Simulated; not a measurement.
# TaGe (sextet): B2PLYP, RPA-PBE over vertical spin and charge gaps, def2-SVP

How well do these functionals follow the top wave-function level for TaGe (sextet) over vertical spin and charge gaps?

Computed with an electronic-structure code, Gaussian basis. Level: def2-SVP, all electrons in the functionals, frozen cores in the correlation of double hybrids and RPA.

Plan: B2PLYP, RPA-PBE, at charge 0, sextet; charge 0, quartet; charge 0, octet; charge 1, quintet; charge 1, septet.

21 further runs of the same task are left out: 4 for a known fault of the program, 5 that didn't finish, 12 set aside as unsound or not needed. Runs told in other sessions of the task aren't counted.

**1. The geometry**

The geometry is a PBE0/def2-TZVP stationary point (not a proven minimum). No spin-orbit coupling is included. Elements past krypton take def2 core potentials. The filled d shell of Ge may be among the frozen orbitals whatever the setting's name suggests.

2 atoms, charge 0, spin multiplicity 6.

Atoms are counted from 1 here; the program's logs count them from 0.

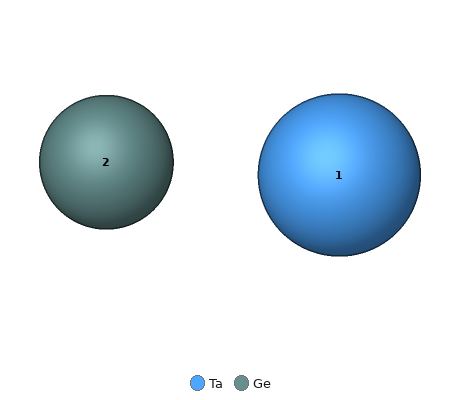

The geometry (tantalum blue, germanium teal); atoms are numbered from 1 in the order of the file.

No dispersion term is added.

The geometry shown and the zero of energy belong to the point charge 0, sextet. The yardstick, UCCSD(T), and other wave-function levels (R restricted, U unrestricted, valence and pair active spaces) come from earlier runs.

**2. B2PLYP, charge 0, sextet**

in.yaml reads:

```yaml
crystal:
  periodic: [false, false, false]
  atoms:
    - {symbol: Ta, position_ang: [0.000000, 0.000000, 0.000000]}
    - {symbol: Ge, position_ang: [0.000000, 0.000000, 2.504400]}
basis:
  gaussian: {orbitals: def2-SVP}
magnetization: {spin_polarized: true, initial_magnetization: 5}
hamiltonian: {xc: {name: B2PLYP}}
correlation: {electrons: outside_noble_gas}
```

Command:

```
$ dft run in.yaml --threads 1 --pin off --events-out ev --progress --plain --max-ram 2393MiB
```

The program printed:

```text
Functional definition: B2PLYP
  name "B2PLYP"
  cite "Grimme, J. Chem. Phys. 124, 034108 (2006) doi:10.1063/1.2148954"
  cite "Becke, Phys. Rev. A 38, 3098 (1988) doi:10.1103/PhysRevA.38.3098"
  cite "Lee, Yang & Parr, Phys. Rev. B 37, 785 (1988) doi:10.1103/PhysRevB.37.785"
  parameter a = 0.53
  parameter c = 0.27
  exchange = (1 - a)*b88_x + a*exact_x
  correlation = (1 - c)*lyp_c + c*(mp2_os + mp2_ss)
630 factors; integrals over basis functions are off by at most 4.4e-4 eV
mean field evaluation 1: about -58038.9342 eV, gradient 8.5e0 eV
mean field evaluation 2: about -58038.9688 eV, gradient 8.4e0 eV
mean field evaluation 4: about -58039.4661 eV, gradient 3.1e0 eV
mean field evaluation 8: about -58039.5926 eV, gradient 2.1e-1 eV
mean field evaluation 16: about -58039.5952 eV, gradient 7.4e-3 eV
mean field evaluation 32: about -58039.2391 eV, gradient 2.9e0 eV
mean field evaluation 64: about -58039.5231 eV, gradient 7.5e-1 eV
mean field -58039.59524548 eV, -2132.9157846208 hartree, gradient 4.0e-6 eV, S^2 8.764150; 6 other end points of the search recorded, 0 dependent functions left out
18 core orbitals not correlated: weight in the atoms' cores, before any rotation towards them, 0.999 or more for the frozen orbitals, at most 0.000 for the correlated occupied ones
reference -58039.59535794 eV, -2132.9157887534 hartree; 7, 2 occupied and 39, 44 virtual orbitals, 630 factors
second order -5.22905597 eV of doubles, -0.00000000 eV of singles
Total energy: -58041.00720305 eV, -2132.9676731043 hartree
```

It took 7 s on 1 thread of Intel Xeon 6975P-C, shared host.

From the report: ⟨S²⟩ of the determinant 8.764 (pure sextet: 8.75).

**3. B2PLYP, charge 0, quartet**

Changes to in.yaml since step 2:

```diff
@@ -7,3 +7,3 @@
   gaussian: {orbitals: def2-SVP}
-magnetization: {spin_polarized: true, initial_magnetization: 5}
+magnetization: {spin_polarized: true, initial_magnetization: 3}
 hamiltonian: {xc: {name: B2PLYP}}
```

Launched as before.

The program printed (excerpt; [...] marks lines left out):

```text
Functional definition: B2PLYP
  name "B2PLYP"
  cite "Grimme, J. Chem. Phys. 124, 034108 (2006) doi:10.1063/1.2148954"
  cite "Becke, Phys. Rev. A 38, 3098 (1988) doi:10.1103/PhysRevA.38.3098"
  cite "Lee, Yang & Parr, Phys. Rev. B 37, 785 (1988) doi:10.1103/PhysRevB.37.785"
[...]
630 factors; integrals over basis functions are off by at most 4.4e-4 eV
[...]
mean field -58039.54510473 eV, -2132.9139419824 hartree, gradient 3.2e-6 eV, S^2 4.256363; 15 other end points of the search recorded, 0 dependent functions left out
18 core orbitals not correlated: weight in the atoms' cores, before any rotation towards them, 0.999 or more for the frozen orbitals, at most 0.000 for the correlated occupied ones
reference -58039.54521591 eV, -2132.9139460681 hartree; 6, 3 occupied and 40, 43 virtual orbitals, 630 factors
second order -5.83970441 eV of doubles, -0.00000000 eV of singles
Total energy: -58041.12193610 eV, -2132.9718894663 hartree
```

It took 31 s on 1 thread of Intel Xeon 6975P-C, shared host.

From the report: ⟨S²⟩ of the determinant 4.256 (pure quartet: 3.75). The determinant of B2PLYP (⟨S²⟩ 4.26) is far from a pure spin state, so its energy mixes those of several spin states; that is harmless only where they are near-degenerate.

From charge 0, sextet: -2.6 kcal/mol.

**4. B2PLYP, charge 0, octet**

Changes to in.yaml since step 3:

```diff
@@ -7,3 +7,3 @@
   gaussian: {orbitals: def2-SVP}
-magnetization: {spin_polarized: true, initial_magnetization: 3}
+magnetization: {spin_polarized: true, initial_magnetization: 7}
 hamiltonian: {xc: {name: B2PLYP}}
```

Same command.

The program printed (excerpt; [...] marks lines left out):

```text
Functional definition: B2PLYP
  name "B2PLYP"
  cite "Grimme, J. Chem. Phys. 124, 034108 (2006) doi:10.1063/1.2148954"
  cite "Becke, Phys. Rev. A 38, 3098 (1988) doi:10.1103/PhysRevA.38.3098"
  cite "Lee, Yang & Parr, Phys. Rev. B 37, 785 (1988) doi:10.1103/PhysRevB.37.785"
[...]
630 factors; integrals over basis functions are off by at most 4.4e-4 eV
[...]
mean field -58038.34799649 eV, -2132.8699490658 hartree, gradient 6.5e-6 eV, S^2 15.753016; 6 other end points of the search recorded, 0 dependent functions left out
18 core orbitals not correlated: weight in the atoms' cores, before any rotation towards them, 0.999 or more for the frozen orbitals, at most 0.001 for the correlated occupied ones
reference -58038.34811240 eV, -2132.8699533254 hartree; 8, 1 occupied and 38, 45 virtual orbitals, 630 factors
second order -3.53832771 eV of doubles, -0.00000000 eV of singles
Total energy: -58039.30346088 eV, -2132.9050617345 hartree
```

It took 6 s on 1 thread of Intel Xeon 6975P-C, shared host.

From the report: ⟨S²⟩ of the determinant 15.753 (pure octet: 15.75).

From charge 0, sextet: +39.3 kcal/mol.

**5. B2PLYP, charge 1, quintet**

Changes to in.yaml since step 4:

```diff
@@ -7,3 +7,4 @@
   gaussian: {orbitals: def2-SVP}
-magnetization: {spin_polarized: true, initial_magnetization: 7}
+total_charge: 1
+magnetization: {spin_polarized: true, initial_magnetization: 4}
 hamiltonian: {xc: {name: B2PLYP}}
```

Same command.

The program printed (excerpt; [...] marks lines left out):

```text
Functional definition: B2PLYP
  name "B2PLYP"
  cite "Grimme, J. Chem. Phys. 124, 034108 (2006) doi:10.1063/1.2148954"
  cite "Becke, Phys. Rev. A 38, 3098 (1988) doi:10.1103/PhysRevA.38.3098"
  cite "Lee, Yang & Parr, Phys. Rev. B 37, 785 (1988) doi:10.1103/PhysRevB.37.785"
[...]
630 factors; integrals over basis functions are off by at most 4.4e-4 eV
[...]
mean field -58033.23936225 eV, -2132.6822102203 hartree, gradient 4.9e-6 eV, S^2 6.011904; 6 other end points of the search recorded, 0 dependent functions left out
18 core orbitals not correlated: weight in the atoms' cores, before any rotation towards them, 0.999 or more for the frozen orbitals, at most 0.000 for the correlated occupied ones
reference -58033.23947773 eV, -2132.6822144640 hartree; 6, 2 occupied and 40, 44 virtual orbitals, 630 factors
second order -4.77337224 eV of doubles, -0.00000000 eV of singles
Total energy: -58034.52828823 eV, -2132.7295773764 hartree
```

Wall time 6.5 s (1 thread of Intel Xeon 6975P-C, shared host).

From the report: ⟨S²⟩ of the determinant 6.012 (pure quintet: 6.00).

From charge 0, sextet: +149.4 kcal/mol.

**6. B2PLYP, charge 1, septet**

Changes to in.yaml since step 5:

```diff
@@ -8,3 +8,3 @@
 total_charge: 1
-magnetization: {spin_polarized: true, initial_magnetization: 4}
+magnetization: {spin_polarized: true, initial_magnetization: 6}
 hamiltonian: {xc: {name: B2PLYP}}
```

The command is unchanged.

The program printed (excerpt; [...] marks lines left out):

```text
Functional definition: B2PLYP
  name "B2PLYP"
  cite "Grimme, J. Chem. Phys. 124, 034108 (2006) doi:10.1063/1.2148954"
  cite "Becke, Phys. Rev. A 38, 3098 (1988) doi:10.1103/PhysRevA.38.3098"
  cite "Lee, Yang & Parr, Phys. Rev. B 37, 785 (1988) doi:10.1103/PhysRevB.37.785"
[...]
630 factors; integrals over basis functions are off by at most 4.4e-4 eV
[...]
mean field -58032.65795832 eV, -2132.6608440200 hartree, gradient 7.0e-6 eV, S^2 12.003527; 6 other end points of the search recorded, 0 dependent functions left out
18 core orbitals not correlated: weight in the atoms' cores, before any rotation towards them, 0.999 or more for the frozen orbitals, at most 0.001 for the correlated occupied ones
reference -58032.65807735 eV, -2132.6608483942 hartree; 7, 1 occupied and 39, 45 virtual orbitals, 630 factors
second order -3.66599005 eV of doubles, -0.00000000 eV of singles
Total energy: -58033.64789467 eV, -2132.6972235096 hartree
```

Run time: 6.5 s. Hardware: 1 thread of Intel Xeon 6975P-C, shared host.

From the report: ⟨S²⟩ of the determinant 12.004 (pure septet: 12.00).

From charge 0, sextet: +169.7 kcal/mol.

**7. RPA-PBE, charge 0, sextet**

in.yaml reads:

```yaml
crystal:
  periodic: [false, false, false]
  atoms:
    - {symbol: Ta, position_ang: [0.000000, 0.000000, 0.000000]}
    - {symbol: Ge, position_ang: [0.000000, 0.000000, 2.504400]}
basis:
  gaussian: {orbitals: def2-SVP}
magnetization: {spin_polarized: true, initial_magnetization: 5}
hamiltonian: {xc: {name: PBE}}
correlation: {method: rpa, electrons: outside_noble_gas}
```

The command is unchanged.

The program printed (excerpt; [...] marks lines left out):

```text
Functional definition: PBE
  name "PBE"
  cite "Perdew, Burke & Ernzerhof, Phys. Rev. Lett. 77, 3865 (1996) doi:10.1103/PhysRevLett.77.3865"
  parent pbe
[...]
630 factors; integrals over basis functions are off by at most 4.4e-4 eV
[...]
mean field -58050.23343506 eV, -2133.3067308772 hartree, gradient 6.4e-6 eV, S^2 8.755229; 12 other end points of the search recorded, 0 dependent functions left out
18 core orbitals not correlated: weight in the atoms' cores, before any rotation towards them, 0.999 or more for the frozen orbitals, at most 0.000 for the correlated occupied ones
reference -57996.62628877 eV, -2131.3367045869 hartree; 7, 2 occupied and 39, 44 virtual orbitals, 630 factors
Total energy: -58004.42904296 eV, -2131.6234505148 hartree
```

Wall time 14 s (1 thread of Intel Xeon 6975P-C, shared host).

From the report: ⟨S²⟩ of the determinant 8.755 (pure sextet: 8.75).

**8. RPA-PBE, charge 0, quartet**

Changes to in.yaml since step 7:

```diff
@@ -7,3 +7,3 @@
   gaussian: {orbitals: def2-SVP}
-magnetization: {spin_polarized: true, initial_magnetization: 5}
+magnetization: {spin_polarized: true, initial_magnetization: 3}
 hamiltonian: {xc: {name: PBE}}
```

Launched as before.

The program printed (excerpt; [...] marks lines left out):

```text
Functional definition: PBE
  name "PBE"
  cite "Perdew, Burke & Ernzerhof, Phys. Rev. Lett. 77, 3865 (1996) doi:10.1103/PhysRevLett.77.3865"
  parent pbe
[...]
630 factors; integrals over basis functions are off by at most 4.4e-4 eV
[...]
mean field -58050.30145556 eV, -2133.3092305841 hartree, gradient 3.9e-6 eV, S^2 3.823004; 8 other end points of the search recorded, 0 dependent functions left out
18 core orbitals not correlated: weight in the atoms' cores, before any rotation towards them, 0.999 or more for the frozen orbitals, at most 0.000 for the correlated occupied ones
reference -57995.75911298 eV, -2131.3048364645 hartree; 6, 3 occupied and 40, 43 virtual orbitals, 630 factors
Total energy: -58004.58879541 eV, -2131.6293213088 hartree
```

Wall time 17 s (1 thread of Intel Xeon 6975P-C, shared host).

From the report: ⟨S²⟩ of the determinant 3.823 (pure quartet: 3.75).

From charge 0, sextet: -3.7 kcal/mol.

**9. RPA-PBE, charge 0, octet**

Changes to in.yaml since step 8:

```diff
@@ -7,3 +7,3 @@
   gaussian: {orbitals: def2-SVP}
-magnetization: {spin_polarized: true, initial_magnetization: 3}
+magnetization: {spin_polarized: true, initial_magnetization: 7}
 hamiltonian: {xc: {name: PBE}}
```

Launched as before.

The program printed (excerpt; [...] marks lines left out):

```text
Functional definition: PBE
  name "PBE"
  cite "Perdew, Burke & Ernzerhof, Phys. Rev. Lett. 77, 3865 (1996) doi:10.1103/PhysRevLett.77.3865"
  parent pbe
[...]
630 factors; integrals over basis functions are off by at most 4.4e-4 eV
[...]
mean field -58048.48852942 eV, -2133.2426067774 hartree, gradient 8.5e-6 eV, S^2 15.751346; 16 other end points of the search recorded, 0 dependent functions left out
18 core orbitals not correlated: weight in the atoms' cores, before any rotation towards them, 0.999 or more for the frozen orbitals, at most 0.000 for the correlated occupied ones
reference -57996.57102072 eV, -2131.3346735237 hartree; 8, 1 occupied and 38, 45 virtual orbitals, 630 factors
Total energy: -58002.92519766 eV, -2131.5681852194 hartree
```

Run time: 13 s. Hardware: 1 thread of Intel Xeon 6975P-C, shared host.

From the report: ⟨S²⟩ of the determinant 15.751 (pure octet: 15.75).

From charge 0, sextet: +34.7 kcal/mol.

**10. RPA-PBE, charge 1, quintet**

Changes to in.yaml since step 9:

```diff
@@ -7,3 +7,4 @@
   gaussian: {orbitals: def2-SVP}
-magnetization: {spin_polarized: true, initial_magnetization: 7}
+total_charge: 1
+magnetization: {spin_polarized: true, initial_magnetization: 4}
 hamiltonian: {xc: {name: PBE}}
```

The command is unchanged.

The program printed (excerpt; [...] marks lines left out):

```text
Functional definition: PBE
  name "PBE"
  cite "Perdew, Burke & Ernzerhof, Phys. Rev. Lett. 77, 3865 (1996) doi:10.1103/PhysRevLett.77.3865"
  parent pbe
[...]
630 factors; integrals over basis functions are off by at most 4.4e-4 eV
[...]
mean field -58043.43813740 eV, -2133.0570082941 hartree, gradient 1.3e-6 eV, S^2 6.008216; 9 other end points of the search recorded, 0 dependent functions left out
18 core orbitals not correlated: weight in the atoms' cores, before any rotation towards them, 0.999 or more for the frozen orbitals, at most 0.000 for the correlated occupied ones
reference -57990.66223293 eV, -2131.1175295775 hartree; 6, 2 occupied and 40, 44 virtual orbitals, 630 factors
Total energy: -57997.88082257 eV, -2131.3828078540 hartree
```

Run time: 14 s. Hardware: 1 thread of Intel Xeon 6975P-C, shared host.

From the report: ⟨S²⟩ of the determinant 6.008 (pure quintet: 6.00).

From charge 0, sextet: +151.0 kcal/mol.

**11. RPA-PBE, charge 1, septet**

Changes to in.yaml since step 10:

```diff
@@ -8,3 +8,3 @@
 total_charge: 1
-magnetization: {spin_polarized: true, initial_magnetization: 4}
+magnetization: {spin_polarized: true, initial_magnetization: 6}
 hamiltonian: {xc: {name: PBE}}
```

Launched as before.

The program printed (excerpt; [...] marks lines left out):

```text
Functional definition: PBE
  name "PBE"
  cite "Perdew, Burke & Ernzerhof, Phys. Rev. Lett. 77, 3865 (1996) doi:10.1103/PhysRevLett.77.3865"
  parent pbe
[...]
630 factors; integrals over basis functions are off by at most 4.4e-4 eV
[...]
mean field -58042.69560817 eV, -2133.0297208480 hartree, gradient 3.1e-6 eV, S^2 12.001261; 14 other end points of the search recorded, 0 dependent functions left out
18 core orbitals not correlated: weight in the atoms' cores, before any rotation towards them, 0.999 or more for the frozen orbitals, at most 0.000 for the correlated occupied ones
reference -57990.88527095 eV, -2131.1257260734 hartree; 7, 1 occupied and 39, 45 virtual orbitals, 630 factors
Total energy: -57997.16041421 eV, -2131.3563333351 hartree
```

Wall time 13 s (1 thread of Intel Xeon 6975P-C, shared host).

From the report: ⟨S²⟩ of the determinant 12.001 (pure septet: 12.00).

From charge 0, sextet: +167.6 kcal/mol.

**12. Against the wave-function levels**

No level is safe as a reference over these points; UCCSD(T) serves as a yardstick only. It comes from earlier runs at the same points. Energies in kcal/mol, counted from charge 0, sextet; blanks weren't run or aren't comparable.

| level | sextet to quartet | sextet to octet | ionisation to the quintet cation | ionisation to the septet cation |
| --- | --- | --- | --- | --- |
| UCCSD(T) | -2.4 | 31.5 | 149.8 | 162.3 |
| B2PLYP | -2.6 | 39.3 | 149.4 | 169.7 |
| RPA-PBE | -3.7 | 34.7 | 151.0 | 167.6 |

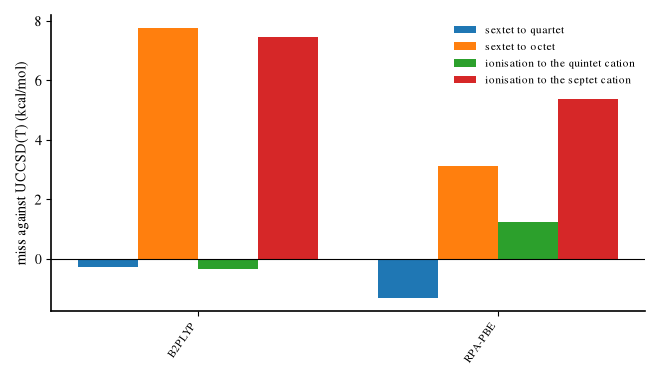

Misses of the gaps against UCCSD(T).

Largest miss and mean time a point (UCCSD(T) took 62 s a point; shared hosts):

```
  level  largest miss (kcal/mol)                            where  time a point
 B2PLYP                     +7.7                  sextet to octet          11 s
RPA-PBE                     +5.4  ionisation to the septet cation          14 s
```

**13. Outcome**

| quantity | value |
| --- | --- |
| sextet to quartet, UCCSD(T) | -2.4 kcal/mol |
| sextet to octet, UCCSD(T) | 31.5 kcal/mol |
| ionisation to the quintet cation, UCCSD(T) | 149.8 kcal/mol |
| ionisation to the septet cation, UCCSD(T) | 162.3 kcal/mol |
| largest miss, B2PLYP | +7.7 kcal/mol (sextet to octet) |
| largest miss, RPA-PBE | +5.4 kcal/mol (ionisation to the septet cation) |

What this shows: Of the functionals, RPA-PBE keep the smallest largest miss at the points compared (at most 5.4 kcal/mol) and B2PLYP strays most (7.7 kcal/mol, at sextet to octet). B2PLYP clearly breaks the spin symmetry at some points (⟨S²⟩ up to 0.51 above the pure value), so energy there is bought with a mixed spin. Functionals and the yardstick converge differently with the basis, so part of each miss in def2-SVP is the basis. The yardstick itself may be off where one determinant is a poor start.
